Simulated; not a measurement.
**AsH₂+ (singlet): one geometry, many settings at distance As1–H3 = 1.876 Å**

Aim: run AsH₂+ (singlet) at one geometry under a spread of methods and options, and see what each costs and gives.

Program: an electronic-structure code, Gaussian basis. Level of theory: the settings change from run to run. These are calculated values, not measurements.

22 further runs of the same task are left out: 15 that didn't finish, 7 set aside as unsound or not needed. Runs told in other sessions of the task aren't counted.

## Step 1: The geometry

The geometry derives from a PBE0/def2-TZVP stationary point (not a proven minimum). One bond is set to the value named and the two fragments are kept rigid. No spin-orbit coupling is included. The filled d shell of As may be among the frozen orbitals whatever the setting's name suggests.

3 atoms, charge 1, spin multiplicity 1.

Atoms are counted from 1 here; the program's logs count them from 0.

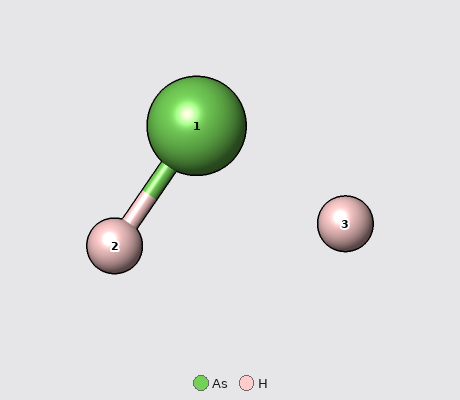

The structure; arsenic green, hydrogen pink; atoms are numbered from 1 in the order of the file.

As a file:

```xyz
3
AsH2
As    0.0000   -0.0313   -0.0032
H     0.0000    1.0414   -1.0941
H     0.0000    1.2840    1.3344
```

## Step 2: NEVPT4(SD)(2,5)/cc-pVDZ

Input file in.yaml:

```yaml
crystal:
  periodic: [false, false, false]
  atoms:
    - {symbol: As, position_ang: [0.000000, -0.031285, -0.003233]}
    - {symbol: H, position_ang: [0.000000, 1.041414, -1.094132]}
    - {symbol: H, position_ang: [0.000000, 1.284038, 1.334415]}
basis:
  gaussian: {orbitals: cc-pVDZ}
total_charge: 1
correlation: {method: fic_nevpt4_sd, electrons: outside_noble_gas, active_space: {window: {electrons: 2, orbitals: 5}}}
scf: {lower_state_search: off}
```

The run is started by

```console
> dft run in.yaml --threads 1 --pin off --events-out ev --progress --plain --max-ram 2393MiB
```

The program printed:

```text
Functional definition: HF
  name "HF"
  cite "Fock, Z. Phys. 61, 126 (1930) doi:10.1007/BF01340294"
  parent pbe
  exchange = exact_x
  correlation = 0
these checks for a lower state are left out or cut short: stability, starts, cluster_reference, orbital_swaps, neighbouring_geometries, increment
417 factors; integrals over basis functions are off by at most 1.1e-3 eV
mean field evaluation 1: about -60815.9427 eV, gradient 6.3e0 eV
mean field evaluation 2: about -60815.9434 eV, gradient 6.3e0 eV
mean field evaluation 4: about -60816.1292 eV, gradient 2.7e-1 eV
mean field evaluation 8: about -60816.1300 eV, gradient 5.2e-4 eV
mean field -60816.12997511 eV, -2234.9515539317 hartree, gradient 1.9e-6 eV, S^2 0.000000; 0 other end points of the search recorded, 0 dependent functions left out
reference -60816.12997511 eV, -2234.9515539317 hartree; 17, 17 occupied and 20, 20 virtual orbitals, 417 factors
state -60817.03125407 eV, -2234.9846753226 hartree
state -60817.03125407 eV, -2234.9846753226 hartree; corrected -60819.37694162 eV, -2235.0708777502 hartree
Total energy: -60819.37694162 eV, -2235.0708777502 hartree
Checks for a lower state left out: stability, starts, cluster_reference, orbital_swaps, neighbouring_geometries, increment
```

Wall time 1.1 s (1 thread of Arm Neoverse V1, shared host).

From the report: 17 determinants; active occupations 1.93, 0.06, 0.00, 0.00, 0.00.

## Step 3: CCSDT(Q)/B on RHF/STO-3G

Input file in.yaml:

```yaml
crystal:
  periodic: [false, false, false]
  atoms:
    - {symbol: As, position_ang: [0.000000, -0.031285, -0.003233]}
    - {symbol: H, position_ang: [0.000000, 1.041414, -1.094132]}
    - {symbol: H, position_ang: [0.000000, 1.284038, 1.334415]}
basis:
  gaussian: {orbitals: STO-3G}
total_charge: 1
magnetization: {spin_polarized: false}
correlation: {method: ccsdt_q_b, electrons: outside_noble_gas}
scf: {lower_state_search: off}
```

Launched as before.

The program printed:

```text
Functional definition: HF
  name "HF"
  cite "Fock, Z. Phys. 61, 126 (1930) doi:10.1007/BF01340294"
  parent pbe
  exchange = exact_x
  correlation = 0
these checks for a lower state are left out or cut short: stability, starts, cluster_reference, orbital_swaps, neighbouring_geometries, increment
226 factors; integrals over basis functions are off by at most 3.9e-8 eV
mean field evaluation 1: about -60140.0571 eV, gradient 3.5e0 eV
mean field evaluation 2: about -60140.0529 eV, gradient 3.5e0 eV
mean field evaluation 4: about -60140.1327 eV, gradient 1.9e-1 eV
mean field evaluation 8: about -60140.1329 eV, gradient 1.8e-6 eV
mean field -60140.13293757 eV, -2210.1091210095 hartree, gradient 1.8e-6 eV, S^2 0.000000; 0 other end points of the search recorded, 0 dependent functions left out
14 core orbitals not correlated: weight in the atoms' cores, before any rotation towards them, 0.997 or more for the frozen orbitals, at most 0.001 for the correlated occupied ones
reference -60140.13293757 eV, -2210.1091210095 hartree; 3, 3 occupied and 3, 3 virtual orbitals, 226 factors
second order -1.12746193 eV of doubles, -0.00000000 eV of singles
cycle   1  -1.54904063 eV  change   -4.2e-1 eV  update   7.3e-2
cycle   2  -1.87341686 eV  change   -3.2e-1 eV  update   3.4e-2
cycle   3  -1.87469027 eV  change   -1.3e-3 eV  update   5.6e-3
cycle   4  -1.87812362 eV  change   -3.4e-3 eV  update   1.9e-3
cycle   5  -1.87696003 eV  change    1.2e-3 eV  update   7.5e-4
cycle   6  -1.87715058 eV  change   -1.9e-4 eV  update   3.5e-4
cycle   7  -1.87721306 eV  change   -6.2e-5 eV  update   1.1e-4
cycle   8  -1.87712443 eV  change    8.9e-5 eV  update   3.1e-5
cycle   9  -1.87716655 eV  change   -4.2e-5 eV  update   1.1e-5
cycle  10  -1.87715748 eV  change    9.1e-6 eV  update   3.5e-6
cycle  11  -1.87715655 eV  change    9.2e-7 eV  update   1.1e-6
cycle  12  -1.87715648 eV  change    7.0e-8 eV  update   3.8e-7
perturbative correction -0.00140835 eV, -0.0000517559 hartree
Total energy: -60142.01150241 eV, -2210.1781569938 hartree
Checks for a lower state left out: stability, starts, cluster_reference, orbital_swaps, neighbouring_geometries, increment
```

Run time: 0.24 s. Hardware: 1 thread of Arm Neoverse V1, shared host.

From the report: correlation -1.8786 eV; T1 0.014; largest double amplitude 0.14.

## Step 4: HF/cc-pVDZ

Input file in.yaml:

```yaml
crystal:
  periodic: [false, false, false]
  atoms:
    - {symbol: As, position_ang: [0.000000, -0.031285, -0.003233]}
    - {symbol: H, position_ang: [0.000000, 1.041414, -1.094132]}
    - {symbol: H, position_ang: [0.000000, 1.284038, 1.334415]}
basis:
  gaussian: {orbitals: cc-pVDZ}
total_charge: 1
magnetization: {spin_polarized: true, initial_magnetization: 0}
hamiltonian: {xc: hf}
output: {forces: true, orbitals: {seedname: orbitals}}
```

Launched as before.

The program printed:

```text
Functional definition: HF
  name "HF"
  cite "Fock, Z. Phys. 61, 126 (1930) doi:10.1007/BF01340294"
  parent pbe
  exchange = exact_x
  correlation = 0
417 factors; integrals over basis functions are off by at most 1.1e-3 eV
mean field evaluation 1: about -60815.9427 eV, gradient 4.5e0 eV
mean field evaluation 2: about -60815.9434 eV, gradient 4.5e0 eV
mean field evaluation 4: about -60816.1293 eV, gradient 1.9e-1 eV
mean field evaluation 8: about -60816.1300 eV, gradient 7.7e-6 eV
mean field evaluation 16: about -60816.1561 eV, gradient 1.9e-4 eV
mean field evaluation 32: about -60816.1476 eV, gradient 2.3e-1 eV
mean field evaluation 64: about -60815.3397 eV, gradient 3.7e0 eV
mean field evaluation 96: about -60816.1300 eV, gradient 9.6e-5 eV
mean field -60816.15608849 eV, -2234.9525135808 hartree, gradient 1.0e-5 eV, S^2 0.219606; 3 other end points of the search recorded, 0 dependent functions left out
the calculation of the forces begins
reference -60816.15608849 eV, -2234.9525135808 hartree; 17, 17 occupied and 20, 20 virtual orbitals, 417 factors
Total energy: -60816.15608849 eV, -2234.9525135808 hartree
Atom 0 at     0.000000    -0.031285    -0.003233 Å, force     0.000001     3.003966     2.340488 eV/Å
Atom 1 at     0.000000     1.041414    -1.094132 Å, force    -0.000000    -0.374927     0.120451 eV/Å
Atom 2 at     0.000000     1.284038     1.334415 Å, force    -0.000001    -2.629039    -2.460939 eV/Å
Dipole moment:    -0.000000     0.211920     0.000450 e Å
```

It took 1.1 s on 1 thread of Arm Neoverse V1, shared host.

From the report: ⟨S²⟩ of the determinant 0.220 (pure singlet: 0.00).

## Step 5: CCSD(T) on RHF/aug-cc-pVDZ

Input file in.yaml:

```yaml
crystal:
  periodic: [false, false, false]
  atoms:
    - {symbol: As, position_ang: [0.000000, -0.031285, -0.003233]}
    - {symbol: H, position_ang: [0.000000, 1.041414, -1.094132]}
    - {symbol: H, position_ang: [0.000000, 1.284038, 1.334415]}
basis:
  gaussian: {orbitals: aug-cc-pVDZ, fitting: {mean_field: def2-universal-jkfit}}
total_charge: 1
magnetization: {spin_polarized: false}
correlation: {method: ccsd_t, electrons: outside_noble_gas}
scf: {omitted_lower_state_checks: [cluster_reference]}
```

Launched as before.

The program printed:

```text
Functional definition: HF
  name "HF"
  cite "Fock, Z. Phys. 61, 126 (1930) doi:10.1007/BF01340294"
  parent pbe
  exchange = exact_x
  correlation = 0
these checks for a lower state are left out or cut short: cluster_reference
302 factors; integrals over basis functions are off by at most 5.6e-1 eV
mean field evaluation 1: about -60815.9549 eV, gradient 6.8e0 eV
mean field evaluation 2: about -60816.1759 eV, gradient 1.8e0 eV
mean field evaluation 4: about -60816.1993 eV, gradient 8.5e-2 eV
mean field -60816.19934560 eV, -2234.9541032505 hartree, gradient 1.1e-6 eV, S^2 0.000000; 0 other end points of the search recorded, 0 dependent functions left out; unrestricted orbitals would lower it
14 core orbitals not correlated: weight in the atoms' cores, before any rotation towards them, 1.000 or more for the frozen orbitals, at most 0.000 for the correlated occupied ones
reference -60816.19934560 eV, -2234.9541032505 hartree; 3, 3 occupied and 37, 37 virtual orbitals, 302 factors
second order -2.58707820 eV of doubles, -0.00000000 eV of singles
cycle   1  -3.12349800 eV  change   -5.4e-1 eV  update   6.7e-2
cycle   2  -3.39156953 eV  change   -2.7e-1 eV  update   3.0e-2
cycle   3  -3.40550203 eV  change   -1.4e-2 eV  update   7.7e-3
cycle   4  -3.40746688 eV  change   -2.0e-3 eV  update   2.4e-3
cycle   5  -3.40732931 eV  change    1.4e-4 eV  update   9.1e-4
cycle   6  -3.40707300 eV  change    2.6e-4 eV  update   2.6e-4
cycle   7  -3.40716976 eV  change   -9.7e-5 eV  update   8.4e-5
cycle   8  -3.40716275 eV  change    7.0e-6 eV  update   3.1e-5
cycle   9  -3.40714699 eV  change    1.6e-5 eV  update   1.1e-5
cycle  10  -3.40715373 eV  change   -6.7e-6 eV  update   3.2e-6
perturbative correction -0.07979011 eV, -0.0029322326 hartree
Total energy: -60819.68628945 eV, -2235.0822460734 hartree
Checks for a lower state left out: cluster_reference
```

Wall time 0.33 s (1 thread of Arm Neoverse V1, shared host).

From the report: correlation -3.4869 eV; T1 0.015; largest double amplitude 0.11.

## Step 6: BCCD on RHF/cc-pVDZ

Input file in.yaml:

```yaml
crystal:
  periodic: [false, false, false]
  atoms:
    - {symbol: As, position_ang: [0.000000, -0.031285, -0.003233]}
    - {symbol: H, position_ang: [0.000000, 1.041414, -1.094132]}
    - {symbol: H, position_ang: [0.000000, 1.284038, 1.334415]}
basis:
  gaussian: {orbitals: cc-pVDZ}
total_charge: 1
magnetization: {spin_polarized: false}
correlation: {method: bccd, electrons: outside_noble_gas}
accuracy: high
output: {forces: true}
```

Launched as before.

The program printed:

```text
Functional definition: HF
  name "HF"
  cite "Fock, Z. Phys. 61, 126 (1930) doi:10.1007/BF01340294"
  parent pbe
  exchange = exact_x
  correlation = 0
720 factors; integrals over basis functions are off by at most 4.5e-9 eV
mean field evaluation 1: about -60815.9367 eV, gradient 6.3e0 eV
mean field evaluation 2: about -60815.9430 eV, gradient 6.3e0 eV
mean field evaluation 4: about -60816.1293 eV, gradient 2.7e-1 eV
mean field evaluation 8: about -60816.1300 eV, gradient 6.7e-4 eV
mean field evaluation 16: about -60816.1293 eV, gradient 2.9e-1 eV
mean field -60816.13000428 eV, -2234.9515550038 hartree, gradient 2.2e-8 eV, S^2 0.000000; 0 other end points of the search recorded, 0 dependent functions left out; unrestricted orbitals would lower it
14 core orbitals not correlated: weight in the atoms' cores, before any rotation towards them, 1.000 or more for the frozen orbitals, at most 0.000 for the correlated occupied ones
reference -60816.13000428 eV, -2234.9515550038 hartree; 3, 3 occupied and 20, 20 virtual orbitals, 720 factors
second order -2.50975666 eV of doubles, -0.00000000 eV of singles
cycle   1  -3.04510171 eV  change   -5.4e-1 eV  update   6.6e-2
cycle   2  -3.30995342 eV  change   -2.6e-1 eV  update   3.0e-2
cycle   3  -3.31868080 eV  change   -8.7e-3 eV  update   7.5e-3
cycle   4  -3.32034288 eV  change   -1.7e-3 eV  update   2.3e-3
cycle   5  -3.31998244 eV  change    3.6e-4 eV  update   9.4e-4
cycle   6  -3.31958653 eV  change    4.0e-4 eV  update   2.8e-4
cycle   7  -3.31967820 eV  change   -9.2e-5 eV  update   8.9e-5
cycle   8  -3.31971696 eV  change   -3.9e-5 eV  update   3.5e-5
cycle   9  -3.31969746 eV  change    2.0e-5 eV  update   1.1e-5
cycle  10  -3.31970572 eV  change   -8.3e-6 eV  update   3.1e-6
cycle  11  -3.31970555 eV  change    1.7e-7 eV  update   1.0e-6
cycle  12  -3.31970514 eV  change    4.1e-7 eV  update   4.1e-7
cycle  13  -3.31970486 eV  change    2.8e-7 eV  update   1.1e-7
cycle  14  -3.31970479 eV  change    6.8e-8 eV  update   5.0e-8
cycle  15  -3.31970483 eV  change   -3.9e-8 eV  update   2.7e-8
cycle  16  -3.31970484 eV  change   -3.6e-9 eV  update   2.1e-8
cycle  17  -3.31970420 eV  change    6.4e-7 eV  update   2.1e-7
cycle  18  -3.31970392 eV  change    2.8e-7 eV  update   9.0e-8
cycle  19  -3.31970387 eV  change    4.9e-8 eV  update   2.5e-8
cycle  20  -3.31970387 eV  change    1.6e-9 eV  update   9.5e-9
cycle  21  -3.31970387 eV  change   -3.3e-9 eV  update   4.3e-9
cycle  22  -3.31970387 eV  change  -6.9e-10 eV  update   2.4e-9
cycle  23  -3.31970388 eV  change  -5.1e-10 eV  update   1.3e-9
cycle  24  -3.31970388 eV  change  -2.1e-10 eV  update  2.8e-10
the calculation of the forces begins
Total energy: -60819.44970815 eV, -2235.0735518710 hartree
Atom 0 at     0.000000    -0.031285    -0.003233 Å, force    -0.000000     2.002289     2.134732 eV/Å
Atom 1 at     0.000000     1.041414    -1.094132 Å, force    -0.000000     0.051214    -0.021131 eV/Å
Atom 2 at     0.000000     1.284038     1.334415 Å, force     0.000000    -2.053504    -2.113601 eV/Å
Dipole moment:    -0.000000     0.188989    -0.007149 e Å
```

Run time: 1.7 s. Hardware: 1 thread of Arm Neoverse V1, shared host.

From the report: correlation -3.3197 eV; largest double amplitude 0.13.

(Part 1 of 2 ends here.)
